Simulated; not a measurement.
The system is TiI3, space group P6_3/mcm.

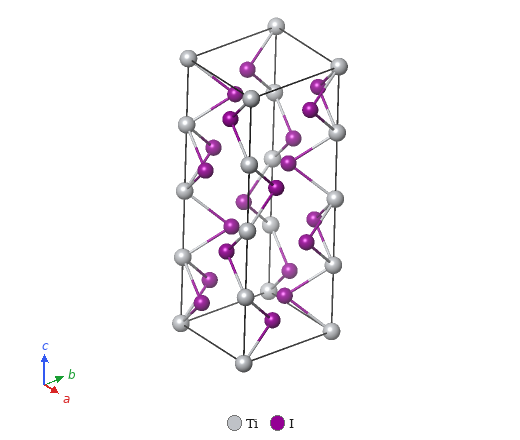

The structure (titanium light grey, iodine purple). Some periodic images of atoms are drawn too.

Symmetry: P6_3/mcm, No. 193, hexagonal system. Conventional cell: a = 7.142 Å, b = 7.142 Å, c = 6.510 Å, α = 90.00°, β = 90.00°, γ = 120.00°. Ti has 6 I at 2.79 Å nearest. Nearest to I lie 2 Ti at 2.79 Å. Farther neighbours and most contacts between anions are not listed.

```
Ti I
1.0
     7.14160    0.00000    0.00000
    -3.57080    6.18481    0.00000
     0.00000    0.00000   13.02040
Ti I
4 12
Cartesian
  0.0000 0.0000 0.0000
  0.0000 0.0000 6.5102
  0.0000 0.0000 3.2551
  0.0000 0.0000 9.7653
  2.2642 0.0000 1.6276
  2.2642 0.0000 8.1378
  1.1321 1.9609 4.8826
  1.1321 1.9609 11.3929
  -1.1321 1.9609 1.6276
  -1.1321 1.9609 8.1378
  4.8774 0.0000 4.8826
  4.8774 0.0000 11.3929
  2.4387 4.2239 1.6276
  2.4387 4.2239 8.1378
  -2.4387 4.2239 4.8826
  -2.4387 4.2239 11.3929
```

Level of theory: LDA with U = 2.4 eV on Ti d; plane-wave spin-polarised DFT, collinear, default PAW files, self-consistent single point. Settings: cutoff 420 eV, 6×6×3 k-mesh, Fermi-Dirac occupations, smearing width 0.02 eV, initial order antiferro q=(0,0,1/2) +-+-, supercell matrix ([1, 0, 0], [0, 1, 0], [0, 0, 2]), start orbitals atoms, PAW set soft 2, starting moments on Ti, summing to 0 μB. Functional: LDA with U = 2.4 eV on Ti d. This is not the lowest state: the start «antiferro +−» had converged 18 meV an atom lower before its run was cut in a later stage, so the results are those of an excited state. The cell is a database entry; whether it is the phase that this substance takes at low temperature was not checked, so the results belong to this structure alone.

In doubt: warnings of the run leave room for a lower electronic state, so energies may not be the lowest and differences between runs may mislead.

Q: Predict the site moment.

Opposed moments of equal size cancel, so the cell has no net moment. Of the site moment by atom, the largest in size is 0.848 μB, on Ti1.

Site moment by atom:

```
atom  site moment (μB)
 Ti1             0.848
 Ti2            -0.848
 Ti3             0.848
 Ti4            -0.848
  I5            -0.014
  I6             0.014
  I7             0.000
  I8             0.000
  I9            -0.014
 I10             0.014
 I11             0.000
 I12             0.000
 I13            -0.014
 I14             0.014
 I15             0.000
 I16             0.000
```

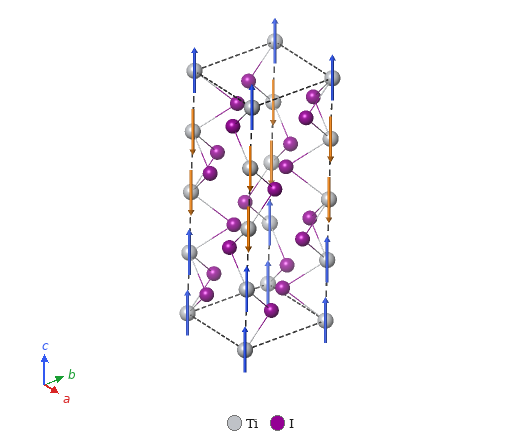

Site moment as arrows, the longest 0.848 μB. Up and down stand for the sign. Arrows give size and sign along the axis of quantisation, drawn up and down the page. The two directions have two colours.

Run time: 5.4 min on 4 threads of Arm Neoverse N1, shared host (SCF, LDA+U, spin-polarised, TiI3, 16 atoms, k-mesh 6×6×3, cutoff 420 eV).

[Logs and program files are shortened in this print: banners, set-up blocks, solver, clock and traceback lines can be left out without a mark of their own.]

[Logs are printed without paths, hosts, clocks, repeated set-up lines and the standing remarks that a program may print on its own settings, such as how far it seeks lower states.]

[Hosts, paths, dates, database ids (printed as entryN), source tags and the programs' standing remarks are cut or masked in the printed files.]

[Where a cell is said to come from a database of computed structures, the database is the Materials Project.]
